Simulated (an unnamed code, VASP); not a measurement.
# Cross-check of GaN between VASP and the unnamed code

One calculation is typed for both programs; each brings its own data sets and cutoff. How far apart do they land?

Calculated with the unnamed code; plane waves, with VASP 6.6.1 beside it; band structure at PBE and single point at PBE.

### Step 1. Starting point

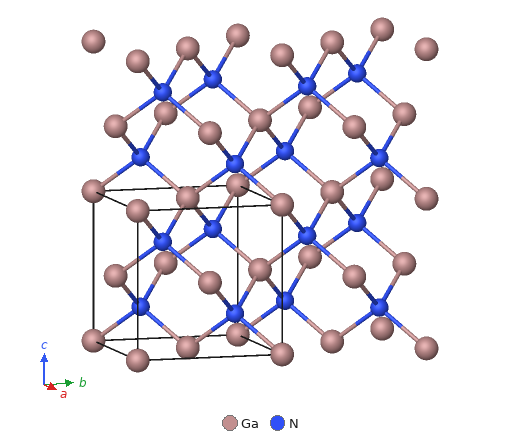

Start, viewed slightly off an axis; gallium pink, nitrogen blue. 1×2×2 cells are drawn. This picture shows the conventional cell, with its axes. Bonds to atoms that aren't drawn are left out. Some periodic images of atoms are drawn too.

### Step 2. VASP: band structure, PBE

The same path points are solved in both programs, so levels can be compared one by one.

Lines of VASP's logs that name or quote its potential files are left out.

The input, INCAR:

```
SYSTEM = GaN
PREC = Accurate
ENCUT = 450
EDIFF = 1E-08
NELM = 100
ISMEAR = 0
SIGMA = 0.01
LREAL = .FALSE.
ALGO = Normal
GGA = PE
NBANDS = 15
LORBIT = 11
LWAVE = .TRUE.
LCHARG = .FALSE.
KPAR = 8
```

The input, POSCAR:

```
GaN
1.0
    0.0000000000      2.2535006075      2.2535006075
    2.2535006075      0.0000000000      2.2535006075
    2.2535006075      2.2535006075      0.0000000000
Ga N
1 1
Direct
    0.0000000000      0.0000000000      0.0000000000
    0.7500000000      0.7500000000      0.7500000000
```

The input, KPOINTS:

```
Automatic mesh
0
Gamma
4 4 4
0 0 0
```

The input, KPOINTS_OPT:

```
Line mode
12
Line-mode
Reciprocal
  0.00000000   0.00000000   0.00000000 GAMMA
  0.50000000   0.00000000   0.50000000 X

  0.50000000   0.00000000   0.50000000 X
  0.50000000   0.25000000   0.75000000 W

  0.50000000   0.25000000   0.75000000 W
  0.37500000   0.37500000   0.75000000 K

  0.37500000   0.37500000   0.75000000 K
  0.00000000   0.00000000   0.00000000 GAMMA

  0.00000000   0.00000000   0.00000000 GAMMA
  0.50000000   0.50000000   0.50000000 L

  0.50000000   0.50000000   0.50000000 L
  0.62500000   0.25000000   0.62500000 U

  0.62500000   0.25000000   0.62500000 U
  0.50000000   0.25000000   0.75000000 W

  0.50000000   0.25000000   0.75000000 W
  0.50000000   0.50000000   0.50000000 L

  0.50000000   0.50000000   0.50000000 L
  0.37500000   0.37500000   0.75000000 K

  0.62500000   0.25000000   0.62500000 U
  0.50000000   0.00000000   0.50000000 X
```

PAW data sets: Ga_d_GW and N_GW (PBE family, release 64).

Command:

```console
$ mpirun -np 8 vasp_std
```

Numbers of over 12 decimals in the logs are rounded to 6 here.

What it wrote:

```text
[banner, memory and clock lines left out]
running    8 mpi-ranks, on    1 nodes
 distrk:  each k-point on    1 cores,    8 groups
 distr:  one band on    1 cores,    1 groups

 POSCAR found type information on POSCAR GaN
 POSCAR found :  2 types and       2 ions
|                                                                             |
|           W    W    AA    RRRRR   N    N  II  N    N   GGGG   !!!           |
|           W    W   A  A   R    R  NN   N  II  NN   N  G    G  !!!           |
|           W    W  A    A  R    R  N N  N  II  N N  N  G       !!!           |
|           W WW W  AAAAAA  RRRRR   N  N N  II  N  N N  G  GGG   !            |
|           WW  WW  A    A  R   R   N   NN  II  N   NN  G    G                |
|           W    W  A    A  R    R  N    N  II  N    N   GGGG   !!!           |
|                                                                             |
|     For optimal performance we recommend to set                             |
|       NCORE = 2 up to number-of-cores-per-socket                            |
|     NCORE specifies how many cores store one orbital (NPAR=cpu/NCORE).      |
|     This setting can greatly improve the performance of VASP for DFT.       |
|     The default, NCORE=1 might be grossly inefficient on modern             |
|     multi-core architectures or massively parallel machines. Do your        |
|     Unfortunately you need to use the default for GW and RPA                |
|     calculations (for HF NCORE is supported but not extensively tested      |
|     yet).                                                                   |
|                                                                             |

 LDA part: xc-table for (Slater+PW92), standard interpolation
 POSCAR, INCAR and KPOINTS ok, starting setup
 FFT: planning ... GRIDC
 FFT: planning ... GRID_SOFT
 FFT: planning ... GRID
 WAVECAR not read
 entering main loop
       N       E                     dE             d eps       ncg     rms          rms(c)
DAV:   1     0.139363883453E+03    0.13936E+03   -0.10114E+04   248   0.187E+03
DAV:   2    -0.454045633278E+01   -0.14390E+03   -0.13819E+03   261   0.390E+02
DAV:   3    -0.139402655194E+02   -0.93998E+01   -0.93552E+01   303   0.112E+02
DAV:   4    -0.141094084433E+02   -0.16914E+00   -0.16912E+00   289   0.171E+01
DAV:   5    -0.141144337104E+02   -0.50253E-02   -0.50252E-02   304   0.299E+00    0.111E+01
DAV:   6    -0.120721913858E+02    0.20422E+01   -0.53513E+00   360   0.487E+01    0.519E+00
DAV:   7    -0.120725814956E+02   -0.39011E-03   -0.30905E-01   289   0.885E+00    0.321E+00
DAV:   8    -0.120684626909E+02    0.41188E-02   -0.50280E-02   282   0.361E+00    0.378E-01
DAV:   9    -0.120667512849E+02    0.17114E-02   -0.67326E-03   366   0.237E+00    0.734E-02
DAV:  10    -0.120670068646E+02   -0.25558E-03   -0.76452E-04   262   0.525E-01    0.207E-02
DAV:  11    -0.120669956770E+02    0.11188E-04   -0.67906E-05   416   0.187E-01    0.740E-03
DAV:  12    -0.120669974936E+02   -0.18166E-05   -0.75071E-06   254   0.303E-02    0.357E-03
DAV:  13    -0.120669973428E+02    0.15087E-06   -0.61629E-07   370   0.119E-02    0.372E-04
DAV:  14    -0.120669973323E+02    0.10506E-07   -0.32379E-08   254   0.231E-03    0.206E-04
DAV:  15    -0.120669973503E+02   -0.18018E-07   -0.14738E-09   169   0.560E-04    0.224E-05
DAV:  16    -0.120669973522E+02   -0.19486E-08   -0.41034E-10   127   0.288E-04
   1 F= -.12066997E+02 E0= -.12066997E+02  d E =-.120423E-89
 Start KPOINTS_OPT (optional k-point list driver)
k-point batch [1-8\120]
       N       E                     dE             ncg
DAV:   1     0.578196548205E+03   -0.15033E+04      248
DAV:   2    -0.545689031714E+03   -0.11239E+04      275
DAV:   3    -0.633897376675E+03   -0.88208E+02      289
DAV:   4    -0.635506762452E+03   -0.16094E+01      303
DAV:   5    -0.635549017401E+03   -0.42255E-01      304
DAV:   6    -0.635550883153E+03   -0.18658E-02      327
DAV:   7    -0.635550943399E+03   -0.60246E-04      318
DAV:   8    -0.635550948167E+03   -0.47672E-05      352
DAV:   9    -0.635550948182E+03   -0.15756E-07      285
DAV:  10    -0.635550948182E+03    0.29729E-09      260
[...]
k-point batch [113-120\120]
       N       E                     dE             ncg
DAV:   1     0.374680313428E+03   -0.56674E+04      264
DAV:   2    -0.658469148452E+03   -0.10331E+04      303
DAV:   3    -0.718560774642E+03   -0.60092E+02      310
DAV:   4    -0.719665051045E+03   -0.11043E+01      303
DAV:   5    -0.719703643874E+03   -0.38593E-01      318
DAV:   6    -0.719705866433E+03   -0.22226E-02      343
DAV:   7    -0.719705908935E+03   -0.42501E-04      334
DAV:   8    -0.719705909093E+03   -0.15845E-06      341
DAV:   9    -0.719705909094E+03   -0.13284E-08      253
 writing wavefunctions
```

OUTCAR, selected parts (step 2):

```text
ion  position               nearest neighbor table
   1  0.000  0.000  0.000-   2 1.95   2 1.95   2 1.95   2 1.95
   2  0.750  0.750  0.750-   1 1.95   1 1.95   1 1.95   1 1.95

  LATTYP: Found a face centered cubic cell.
 ALAT       =     4.5070012150

 Subroutine GETGRP returns: Found 24 space group operations
 (whereof 24 operations were pure point group operations)

The static configuration has the point symmetry T_d .

 Found      8 irreducible k-points:

   k-points           NKPTS =      8   k-points in BZ     NKDIM =      8   number of bands    NBANDS=     15

   dimension x,y,z NGX =    24 NGY =   24 NGZ =   24
   dimension x,y,z NGXF=    48 NGYF=   48 NGZF=   48

   ENCUT  =  450.0 eV  33.07 Ry    5.75 a.u.   5.51  5.51  5.51*2*pi/ulx,y,z

   NELECT =      18.0000    total number of electrons

 k-points in reciprocal lattice and weights: Automatic mesh
   0.00000000  0.00000000  0.00000000       0.016
   0.25000000  0.00000000  0.00000000       0.125
   0.50000000  0.00000000  0.00000000       0.062
   0.25000000  0.25000000  0.00000000       0.094
   0.50000000  0.25000000  0.00000000       0.375
  -0.25000000  0.25000000  0.00000000       0.188
   0.50000000  0.50000000  0.00000000       0.047
  -0.25000000  0.50000000  0.25000000       0.094

 average (electrostatic) potential at core
       1 -63.7305       2 -61.3268

 E-fermi :   5.2816

 k-point     1 :       0.0000    0.0000    0.0000
  band No.  band energies     occupation
    ...
      5      -8.0792      2.00000
      6      -8.0792      2.00000
      7       5.1406      2.00000
      8       5.1406      2.00000
      9       5.1406      2.00000
     10       6.8453      0.00000
     11      15.3934      0.00000
     12      15.3934      0.00000
     13      15.3934      0.00000
     14      22.7285      0.00000
    ...

 k-point     2 :       0.2500    0.0000    0.0000
  band No.  band energies     occupation
    ...
      5      -8.0743      2.00000
      6      -8.0177      2.00000
      7       1.2679      2.00000
      8       4.6193      2.00000
      9       4.6193      2.00000
     10       9.1848      0.00000
     11      13.8967      0.00000
     12      15.8510      0.00000
     13      15.8510      0.00000
     14      21.1041      0.00000
    ...

 k-point     3 :       0.5000    0.0000    0.0000
  band No.  band energies     occupation
    ...
      5      -8.0321      2.00000
      6      -6.8008      2.00000
      7      -1.9214      2.00000
      8       4.1709      2.00000
      9       4.1709      2.00000
     10       9.7499      0.00000
     11      13.8566      0.00000
     12      15.4497      0.00000
     13      15.4497      0.00000
     14      20.7385      0.00000
    ...

  Total        0.4978902      0.4978902      0.4978902     -0.0000000      0.0000000     -0.0000000
  in kB       34.8530747     34.8530747     34.8530747     -0.0000000      0.0000000     -0.0000000
  external PRESSURE =      34.8530747 kB  Pullay stress =       0.0000000 kB

  energy-cutoff  :      450.00
  volume of cell :       22.89
      direct lattice vectors                 reciprocal lattice vectors
     0.000000000  2.253500607  2.253500607    -0.221877020  0.221877020  0.221877020
     2.253500607  0.000000000  2.253500607     0.221877020 -0.221877020  0.221877020
     2.253500607  2.253500607  0.000000000     0.221877020  0.221877020 -0.221877020

 POSITION                                       TOTAL-FORCE (eV/Angst)
 -----------------------------------------------------------------------------------
      0.00000      0.00000      0.00000         0.000000      0.000000      0.000000
      3.38025      3.38025      3.38025        -0.000000     -0.000000     -0.000000
 -----------------------------------------------------------------------------------
    total drift:                               -0.000016     -0.000016     -0.000016

  FREE ENERGIE OF THE ION-ELECTRON SYSTEM (eV)
  ---------------------------------------------------
  free  energy   TOTEN  =       -12.0669973522 eV

  energy  without entropy=      -12.0669973522  energy(sigma->0) =      -12.06699735

 total charge
# of ion       s       p       d       tot
------------------------------------------
    1        0.776   0.901  10.129  11.806
    2        1.193   2.464   0.000   3.656
--------------------------------------------------
tot          1.969   3.364  10.129  15.462

[... 3 further parts left out ...]
```

The run ends at a pressure of 3.49 GPa.

### Step 3. The unnamed code: band structure, PBE

The unnamed code runs on its default PAW (the set named soft_2) files.

The same cell, functional, mesh and smearing now go to the unnamed code, which takes its cutoff from its data sets.

The input, input.yaml:

```yaml
crystal:
  lattice:
    - [0.0, 2.2535006075, 2.2535006075]
    - [2.2535006075, 0.0, 2.2535006075]
    - [2.2535006075, 2.2535006075, 0.0]
  atoms:
    - { symbol: Ga, position: [0.0, 0.0, 0.0] }
    - { symbol: "N", position: [0.75, 0.75, 0.75] }
hamiltonian:
  xc: pbe
  pseudopotentials: { kind: paw }
kpoints:
  mp_grid: { grid: [4, 4, 4] }
  band_path:
    path:
      - [0.0, 0.0, 0.0]
      - [0.18182, 0.0, 0.18182]
      - [0.36364, 0.0, 0.36364]
      - [0.5, 0.0, 0.5]
      - [0.5, 0.09091, 0.59091]
      - [0.5, 0.18182, 0.68182]
      - [0.5, 0.25, 0.75]
      - [0.45455, 0.29545, 0.75]
      - [0.40909, 0.34091, 0.75]
      - [0.375, 0.375, 0.75]
      - [0.20455, 0.20455, 0.40909]
      - [0.06818, 0.06818, 0.13636]
      - [0.04545, 0.04545, 0.04545]
      - [0.22727, 0.22727, 0.22727]
      - [0.40909, 0.40909, 0.40909]
      - [0.51136, 0.47727, 0.51136]
      - [0.55682, 0.38636, 0.55682]
      - [0.60227, 0.29545, 0.60227]
      - [0.61364, 0.25, 0.63636]
      - [0.56818, 0.25, 0.68182]
      - [0.51136, 0.25, 0.73864]
      - [0.5, 0.29545, 0.70455]
      - [0.5, 0.38636, 0.61364]
      - [0.5, 0.47727, 0.52273]
      - [0.47727, 0.47727, 0.54545]
      - [0.43182, 0.43182, 0.63636]
      - [0.38636, 0.38636, 0.72727]
      - [0.60227, 0.20455, 0.60227]
      - [0.55682, 0.11364, 0.55682]
      - [0.5, 0.0, 0.5]
    npoints: 1
scf:
  occupations: { method: gaussian, width: 0.01 }
  n_extra_bands: 7
output:
  forces: true
  stress: true
  eigenvalues: true
```

Command:

```console
$ dft run input.yaml --threads 2 --pin off --max-ram 4608MiB --backend cpu --events-out ev --progress --plain --runs-dir out
```

What it wrote:

```text
scf.n_extra_bands = 7 over 9 filled bands (N_el = 18.0): the run solves 16 bands
Engine: dft, aarch64-unknown-linux-gnu
Pseudopotentials: kind: paw
Pseudopotential: Ga, paw, valence charge 13, recommended cutoff 420 eV (normal), Ga.paw
Pseudopotential: N, paw, valence charge 5, recommended cutoff 420 eV (normal), N.paw
Functional definition: PBE
  parameter kappa = 0.804
  parameter beta = 0.066725
  exchange = pbe_x(kappa = kappa, mu = beta*pi^2/3)
  correlation = pbe_c(beta = beta)
Crystal: 2 atoms, lattice volume = 22.888 Å³
Basis set: ecut = 420 eV, 459 PW (Γ), exchange–correlation on 48×48×48 points (8 copies of the dense FFT grid, shifted against one another)
Bands: 16, of which v1, the nominal top of the filled ones, is band 9 counted from 1 (8 counted from 0)
Symmetry: 24 space group operations
Space group: F-43m (ITA 216), of the structure as read, at distance tolerance 2.8e-5 Å
k-points: 8 of 64 (time reversal used)
Non-local potential: Ga, projectors of the file, l = 0: 2, l = 1: 2, l = 2: 3, l = 3: 1
Non-local potential: N, projectors of the file, l = 0: 2, l = 1: 2, l = 2: 1
PAW form: soft (Blöchl's): semilocal exchange-correlation on the pseudo side does not see the compensation charge
PAW one-centre angular grid: Ga, 590 points (default); XC on 64 Gauss nodes
PAW one-centre angular grid: N, 110 points (default); XC on 64 Gauss nodes
Initial density: superposition of atomic densities (neutral atoms: chi_scale 0, normalization atom), corrected by the library's trained network
Initial wavefunctions: pseudopotential atomic-orbital guess
Functional: x = pbe(κ = 0.804, μ = 0.219515), c = pbe(β = 0.066725)
SCF iter   1: F=—  HF=-4167.834829 eV  |F-HF|=—  |Δ(HF+E_count)|=         —  Δρ=2.75e-3  dr2=1.90e-3  ethr=1.77e-3  ⟨swp⟩=5.0  Hψ=645  notcnv=0
preconditioner: auto → none  [insulator: Δε(μ)=1.714 eV  Ē_g=22.935 eV  σ=0.010 eV  W_gap=1.00  n_scr=8 (ndim 8)  ℏωp=32.9 eV  f_vac=0.001  D(μ)=0.00/eV (n_scr^D=0)  ε∞_Penn≈3.1]
SCF iter   2: F=—  HF=-4167.834665 eV  |F-HF|=—  |Δ(HF+E_count)|=   1.64e-4  Δρ=1.02e-3  dr2=2.86e-4  ethr=1.06e-5  ⟨swp⟩=2.1  Hψ=246  notcnv=0  defer=19
SCF iter   3: F=—  HF=-4167.834664 eV  |F-HF|=—  |Δ(HF+E_count)|=   2.63e-7  Δρ=1.57e-4  dr2=3.14e-6  ethr=1.59e-6  ⟨swp⟩=2.1  Hψ=175  notcnv=0  defer=19
SCF iter   4: F=—  HF=-4167.834677 eV  |F-HF|=—  |Δ(HF+E_count)|=   1.22e-5  Δρ=6.56e-5  dr2=6.10e-7  ethr=1.75e-8  ⟨swp⟩=2.0  Hψ=181  notcnv=0  defer=19
iter 5 did not close the SCF: its close was put off for the readings that it lacked (scf_convergence_deferred on its scf_iter line)
SCF iter   5: F=-4167.834676 eV  HF=-4167.834676 eV  |F-HF|=1.81e-8  |Δ(HF+E_count)|=   6.24e-7  Δρ=1.34e-5  dr2=1.61e-8  ethr=3.39e-9  ⟨swp⟩=2.0  Hψ=181  notcnv=0  defer=19
SCF iter   6: F=-4167.834676 eV  HF=-4167.834676 eV  |F-HF|=1.28e-10  |Δ(HF+E_count)|=   2.07e-8  Δρ=2.49e-6  dr2=6.53e-10  ethr=8.96e-11  ⟨swp⟩=4.6  Hψ=508  notcnv=0
SCF 1 converged in 6 iterations: F = -4167.834676 eV  dr2 = 6.53e-10
  greatest PAW one-centre occupation: 0.995 electrons in one spin orbital (limit 2), on the Ga atom at site 0 (counted from 0), in its partial waves of l = 2
NSCF: frozen V_eff on 30 k-points
SCF converged after 6 iterations
Free energy (F): -4167.834676 eV
Harris-Foulkes:  -4167.834676 eV  (|F-HF|=1.28e-10)
Internal energy: -4167.834676 eV  (E = F + TS)
E sigma→0 (E₀):  -4167.834676 eV
Fermi energy:    10.546129 eV
--- Per-component energies (eV) ---
  E_band       = -5.314197
  E_kinetic    = 247.398598
  E_local      = -1950.433548  (includes V_loc(G=0)·N_el)
  E_nonlocal   = 474.376510
  E_hartree    = 897.504253
  E_xc         = -128.770476
  E_vxc        = -134.107688  (∫ρ·V_xc dr)
  E_paw        = -2120.475199  (= ΣΔE_a)
  E_vpaw       = -437.556581  (= ΣTr[D̂ρ^β])
  E_aug_tail   = 0.000139  (compensation charges beyond the density's cutoff)
  E_ewald      = -1587.434954
  E_smearing   = -0.000000  (= −TS)
  E_closure    = 0.000000  (closes the sum)
  Σ components = -4167.834676   (vs F -4167.834676, Δ=0.00e0)
--- Forces (eV/Å), atoms counted from 1 ---
  atom   1  Ga    -0.00000000     0.00000000     0.00000000
  atom   2  N      0.00000000    -0.00000000     0.00000000
  max |Σ_I F_I| component: 1.85e-17 eV/Å
--- Stress (GPa, compression-positive) ---
        4.962795       0.000000      -0.000000
       -0.000000       4.962795       0.000000
       -0.000000       0.000000       4.962795
  P = ⅓ Tr σ = 4.9628 GPa (49.628 kbar)
--- Band table (eV; the first three rows and the last of 8) ---
  k-point 0: bands = [... 5 lower, -3.5230, 9.6975, 9.6975, 9.6975, 11.3947, 19.9659, 19.9659, 19.9659, ... 3 higher]
  k-point 1: bands = [... 5 lower, -3.4622, 5.8250, 9.1748, 9.1748, 13.7366, 18.4557, 20.4214, 20.4214, ... 3 higher]
  k-point 2: bands = [... 5 lower, -2.2429, 2.6365, 8.7265, 8.7265, 14.3066, 18.4075, 20.0187, 20.0187, ... 3 higher]
  k-point 7: bands = [... 5 lower, -1.5229, 3.9793, 5.9900, 6.0431, 15.8944, 18.0669, 19.9258, 20.7917, ... 3 higher]
```

The job ended after 1.1 s (2 threads of Arm Neoverse N1, shared host; peak memory 0.26 GiB).

In the SCF lines HF is the Harris–Foulkes energy and dr2 the Hartree energy of the density residual, in eV; the loop may stop once dr2 is under the threshold and the program's other checks hold. Hψ counts applications of the Hamiltonian.

(Part 1 of 2 ends here.)

[Lines on the potential files, build, host, timing and source positions are cut from VASP's logs without a mark.]

[Logs are printed without paths, hosts, clocks, repeated set-up lines and the standing remarks that a program may print on its own settings, such as how far it seeks lower states.]

[Hosts, paths, dates, database ids (printed as entryN), source tags and the programs' standing remarks are cut or masked in the printed files.]
